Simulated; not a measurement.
# BH4NOSi: a spread of methods and bases, part 2 of 2

Gaussian basis; the settings change from run to run. The steps go on from the part before.

### 7 rPW86-PBE/x2c-TZVPPall

Options: atoms shaken by 0.15 Å, density fitting with cc-pVTZ-jkfit, D3(BJ) with three-body dispersion.

File in.yaml:

```yaml
crystal:
  periodic: [false, false, false]
  atoms:
    - {symbol: N, position_ang: [-1.074985, 1.045016, 0.073334]}
    - {symbol: Si, position_ang: [0.582999, 0.354682, -0.101998]}
    - {symbol: B, position_ang: [0.839918, -1.457351, -0.894096]}
    - {symbol: O, position_ang: [0.573223, -1.108015, 0.351752]}
    - {symbol: H, position_ang: [-1.243727, 1.685492, 0.727404]}
    - {symbol: H, position_ang: [-1.761386, 1.101908, -0.364909]}
    - {symbol: H, position_ang: [1.217483, 0.723092, 1.057514]}
    - {symbol: H, position_ang: [1.076055, -1.899171, -1.611351]}
basis:
  gaussian: {orbitals: x2c-TZVPPall, fitting: {mean_field: cc-pVTZ-jkfit}}
hamiltonian: {xc: {name: rPW86-PBE}, dispersion: d3bjatm}
```

The run is started by

```sh
> dft run in.yaml --threads 2 --pin off --events-out ev --progress --plain --max-ram 4352MiB
```

What it wrote:

```text
Functional definition: rPW86-PBE
  name "rPW86-PBE"
  cite "Murray, Lee & Langreth, J. Chem. Theory Comput. 5, 2754 (2009) doi:10.1021/ct900365q"
  cite "Perdew, Burke & Ernzerhof, Phys. Rev. Lett. 77, 3865 (1996) doi:10.1103/PhysRevLett.77.3865"
  parent pbe
  exchange = rpw86_x
  correlation = pbe_c
478 factors; integrals over basis functions are off by at most 9.9e-1 eV
mean field evaluation 1: about -12170.2956 eV, gradient 1.0e2 eV
mean field evaluation 2: about -12083.6994 eV, gradient 2.0e2 eV
mean field evaluation 4: about -12187.5968 eV, gradient 2.8e1 eV
mean field evaluation 8: about -12189.6814 eV, gradient 4.8e-1 eV
mean field evaluation 16: about -12189.6825 eV, gradient 2.6e-5 eV
mean field -12189.68249757 eV, -447.9625693222 hartree, gradient 2.6e-5 eV, S^2 0.000000; 0 other end points of the search recorded, 0 dependent functions left out
reference -12189.68260576 eV, -447.9625732982 hartree; 19, 19 occupied and 172, 172 virtual orbitals, 478 factors
Total energy: -12189.82300240 eV, -447.9677327793 hartree
Relativity: scalar
```

Wall time 3.4 s (2 threads of AMD EPYC 7B13, shared host).

### 8 PBE/aug-pcseg-2

Set apart from the defaults: D3(BJ) dispersion.

File in.yaml:

```yaml
crystal:
  periodic: [false, false, false]
  atoms:
    - {symbol: N, position_ang: [-0.994905, 1.113000, 0.227217]}
    - {symbol: Si, position_ang: [0.459573, 0.251172, 0.136415]}
    - {symbol: B, position_ang: [0.785688, -1.320883, -0.859131]}
    - {symbol: O, position_ang: [0.439798, -1.473508, 0.434157]}
    - {symbol: H, position_ang: [-1.260651, 1.645899, 1.038180]}
    - {symbol: H, position_ang: [-1.755249, 0.977169, -0.416225]}
    - {symbol: H, position_ang: [1.402431, 0.889136, 1.078515]}
    - {symbol: H, position_ang: [1.015617, -2.139186, -1.694928]}
basis:
  gaussian: {orbitals: aug-pcseg-2}
hamiltonian: {xc: {name: PBE}, dispersion: d3bj}
```

The command is unchanged.

What it wrote:

```text
Functional definition: PBE
  name "PBE"
  cite "Perdew, Burke & Ernzerhof, Phys. Rev. Lett. 77, 3865 (1996) doi:10.1103/PhysRevLett.77.3865"
  parent pbe
  parameter kappa = 0.804
  parameter beta = 0.06672455060314922
  exchange = pbe_x(kappa = kappa, mu = beta*pi^2/3)
  correlation = pbe_c(beta = beta)
1153 factors; their error is unknown
mean field evaluation 1: about -12135.0296 eV, gradient 9.1e1 eV
mean field evaluation 2: about -12058.5990 eV, gradient 1.9e2 eV
mean field evaluation 4: about -12148.9737 eV, gradient 2.9e1 eV
mean field evaluation 8: about -12150.5289 eV, gradient 1.7e-1 eV
mean field evaluation 16: about -12150.4903 eV, gradient 1.2e-4 eV
mean field -12150.49028073 eV, -446.5222819185 hartree, gradient 3.6e-5 eV, S^2 0.000000; 0 other end points of the search recorded, 0 dependent functions left out
reference -12150.49034564 eV, -446.5222843043 hartree; 19, 19 occupied and 261, 261 virtual orbitals, 1153 factors
Total energy: -12150.62731414 eV, -446.5273178038 hartree
```

Wall time 3.9 s (2 threads of AMD EPYC 7B13, shared host).

### 9 HSE06/pcseg-2

Options: atoms shaken by 0.15 Å, finite nuclei, D4 dispersion.

File in.yaml:

```yaml
crystal:
  periodic: [false, false, false]
  atoms:
    - {symbol: N, position_ang: [-1.117147, 1.287694, 0.280946]}
    - {symbol: Si, position_ang: [0.245571, 0.243257, 0.232247]}
    - {symbol: B, position_ang: [0.670327, -1.144111, -1.002912]}
    - {symbol: O, position_ang: [0.313988, -1.384055, 0.494897]}
    - {symbol: H, position_ang: [-1.178213, 1.766404, 1.002757]}
    - {symbol: H, position_ang: [-1.630786, 0.887714, -0.272136]}
    - {symbol: H, position_ang: [1.270550, 0.659878, 1.340177]}
    - {symbol: H, position_ang: [1.246832, -2.229014, -1.690832]}
basis:
  gaussian: {orbitals: pcseg-2, nuclear_model: gaussian}
hamiltonian: {xc: {name: HSE06}, dispersion: d4}
```

Same command.

What it wrote:

```text
Functional definition: HSE06
  name "HSE06"
  cite "Heyd, Scuseria & Ernzerhof, J. Chem. Phys. 118, 8207 (2003) doi:10.1063/1.1564060"
  cite "Krukau, Vydrov, Izmaylov & Scuseria, J. Chem. Phys. 125, 224106 (2006) doi:10.1063/1.2404663"
  cite "Heyd & Scuseria, J. Chem. Phys. 120, 7274 (2004) doi:10.1063/1.1668634"
  cite "Ernzerhof & Perdew, J. Chem. Phys. 109, 3313 (1998) doi:10.1063/1.476928"
  cite "Perdew, Burke & Ernzerhof, Phys. Rev. Lett. 77, 3865 (1996) doi:10.1103/PhysRevLett.77.3865"
  parent pbe
  parameter a = 0.25
  parameter omega = 0.11/bohr
  # The whole range is PBE's own exchange, as in plane waves. The composition of these papers is wPBEh.
  exchange = pbe_x - a*pbe_x_sr(omega) + a*exact_x_sr(omega)
  correlation = pbe_c
987 factors; their error is unknown
78 factors; integrals over basis functions are off by at most 4.3e-7 eV
mean field evaluation 1: about -12135.6358 eV, gradient 8.2e1 eV
mean field evaluation 2: about -12093.2704 eV, gradient 1.6e2 eV
mean field evaluation 4: about -12147.3140 eV, gradient 1.5e1 eV
mean field evaluation 8: about -12147.7120 eV, gradient 1.8e-1 eV
mean field evaluation 16: about -12147.7366 eV, gradient 1.1e-4 eV
mean field -12147.73657844 eV, -446.4210852260 hartree, gradient 2.1e-5 eV, S^2 0.000000; 0 other end points of the search recorded, 0 dependent functions left out
reference -12147.73662823 eV, -446.4210870559 hartree; 19, 19 occupied and 161, 161 virtual orbitals, 987 factors
Total energy: -12147.85213930 eV, -446.4253320095 hartree
```

Wall time 2.2 s (2 threads of AMD EPYC 7B13, shared host).

### 10 wB97X/x2c-TZVPPall

File in.yaml:

```yaml
crystal:
  periodic: [false, false, false]
  atoms:
    - {symbol: N, position_ang: [-0.994905, 1.113000, 0.227217]}
    - {symbol: Si, position_ang: [0.459573, 0.251172, 0.136415]}
    - {symbol: B, position_ang: [0.785688, -1.320883, -0.859131]}
    - {symbol: O, position_ang: [0.439798, -1.473508, 0.434157]}
    - {symbol: H, position_ang: [-1.260651, 1.645899, 1.038180]}
    - {symbol: H, position_ang: [-1.755249, 0.977169, -0.416225]}
    - {symbol: H, position_ang: [1.402431, 0.889136, 1.078515]}
    - {symbol: H, position_ang: [1.015617, -2.139186, -1.694928]}
basis:
  gaussian: {orbitals: x2c-TZVPPall}
hamiltonian: {xc: {name: wB97X}}
output: {forces: true}
```

Same command.

What it wrote:

```text
Functional definition: wB97X
  name "wB97X"
  cite "Chai & Head-Gordon, J. Chem. Phys. 128, 084106 (2008) doi:10.1063/1.2834918"
  cite "Becke, J. Chem. Phys. 107, 8554 (1997) doi:10.1063/1.475007"
  parameter omega = 0.3/bohr
  parameter cx = 0.157706
  parameter cx1 = 0.726479
  parameter cx2 = 1.04760
  parameter cx3 = -5.70635
  parameter cx4 = 13.2794
  parameter css1 = -4.33879
  parameter css2 = 18.2308
  parameter css3 = -31.7430
  parameter css4 = 17.2901
  parameter cos1 = 2.37031
  parameter cos2 = -11.3995
  parameter cos3 = 6.58405
  parameter cos4 = -3.78132
  # The coefficients of nought are those of the uniform gas.
  exchange = spin_sum(e_x_unif_sr(omega)*poly(b97_u_x, 1 - cx, cx1, cx2, cx3, cx4)) + cx*exact_x_sr(omega)
      + exact_x_lr(omega)
  correlation = spin_sum(e_c_pw_same_spin*poly(b97_u_same, 1, css1, css2, css3, css4))
      + integral(e_c_pw_opposite_spin*poly(b97_u_opposite, 1, cos1, cos2, cos3, cos4))
1014 factors; their error is unknown
239 factors; integrals over basis functions are off by at most 1.0e-5 eV
mean field evaluation 1: about -12169.5972 eV, gradient 6.6e1 eV
mean field evaluation 2: about -12166.8965 eV, gradient 7.8e1 eV
mean field evaluation 4: about -12177.1817 eV, gradient 3.7e0 eV
mean field evaluation 8: about -12177.2112 eV, gradient 3.8e-2 eV
mean field evaluation 16: about -12177.2162 eV, gradient 9.1e-5 eV
mean field -12177.21617811 eV, -447.5044405318 hartree, gradient 4.2e-5 eV, S^2 0.000000; 0 other end points of the search recorded, 0 dependent functions left out
the calculation of the forces begins
reference -12177.21614441 eV, -447.5044392933 hartree; 19, 19 occupied and 172, 172 virtual orbitals, 1014 factors
Total energy: -12177.21614441 eV, -447.5044392933 hartree
Relativity: scalar
Atom 0 at    -0.994905     1.113000     0.227217 Å, force    -0.041152     0.020716     0.012043 eV/Å
Atom 1 at     0.459573     0.251172     0.136415 Å, force     0.038188    -0.108296     0.043693 eV/Å
Atom 2 at     0.785688    -1.320883    -0.859131 Å, force     0.033820     0.096580    -0.117994 eV/Å
Atom 3 at     0.439798    -1.473508     0.434157 Å, force    -0.041733     0.008857     0.129361 eV/Å
Atom 4 at    -1.260651     1.645899     1.038180 Å, force     0.019668    -0.039122    -0.079705 eV/Å
Atom 5 at    -1.755249     0.977169    -0.416225 Å, force     0.050352     0.017428     0.058023 eV/Å
Atom 6 at     1.402431     0.889136     1.078515 Å, force    -0.055132    -0.026545    -0.075780 eV/Å
Atom 7 at     1.015617    -2.139186    -1.694928 Å, force    -0.004011     0.030382     0.030361 eV/Å
Dipole moment:    -0.270346     0.384995    -0.018151 e Å
```

Run time: 7 s. Hardware: 2 threads of AMD EPYC 7B13, shared host; peak memory 0.5 GiB.

Largest force 0.156 eV/Å, dipole 2.26 D.

### 11 The runs in one table

```
                 level  charge  multiplicity  geometry  functions  energy (eV)    time
        r2SCAN50/6-31G       1             2   relaxed         48   -12140.001   2.3 s
 r2SCAN50/x2c-TZVPPall       0             1   relaxed        191   -12173.957   5.5 s
    LC-wPBE/cc-pVTZ-DK       0             1   relaxed        180   -12172.962   2.8 s
  B2GP-PLYP/def2-mTZVP       0             3   relaxed         96   -12145.276     8 s
       SVWN5/6-31++G**       0             1    shaken        104   -12088.692  0.95 s
rPW86-PBE/x2c-TZVPPall       0             1    shaken        191   -12189.823   3.4 s
       PBE/aug-pcseg-2       0             1   relaxed        280   -12150.627   3.9 s
         HSE06/pcseg-2       0             1    shaken        180   -12147.852   2.2 s
    wB97X/x2c-TZVPPall       0             1   relaxed        191   -12177.216     7 s
```

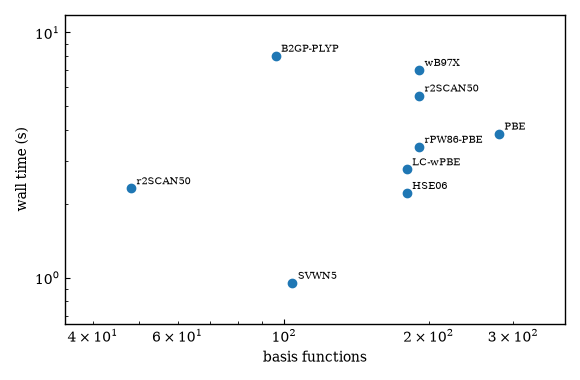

Wall time against the number of basis functions (shared host).

### 12 Results

This closing draws on all 2 parts.

| quantity | value |
| --- | --- |
| runs | 9 |
| quickest | SVWN5/6-31++G**, 0.95 s |
| slowest | B2GP-PLYP/def2-mTZVP, 8 s |
| spread of total energies, same state and geometry | 26.6 eV |
| dipole, same state and geometry | 2.25 to 2.29 D |

What this shows: B2GP-PLYP/def2-mTZVP took 8 times as long as SVWN5/6-31++G**. The jobs differ in tasks and options as well as level. The totals spread over 27 eV; they can't be compared across methods or bases. Some of these runs are scalar-relativistic and others not, which shifts the totals of all-electron atoms past neon by eV; core potentials, where a basis has them, take the core out of the total altogether. At the PBE0-D4/def2-TZVP geometry and in the same state, runs without warnings or point charges leave forces up to 0.94 eV/Å (r2SCAN50/x2c-TZVPPall), against 10.8 eV/Å where the atoms were moved. At that geometry and state the dipole changes by 2 % between the lowest and highest value.
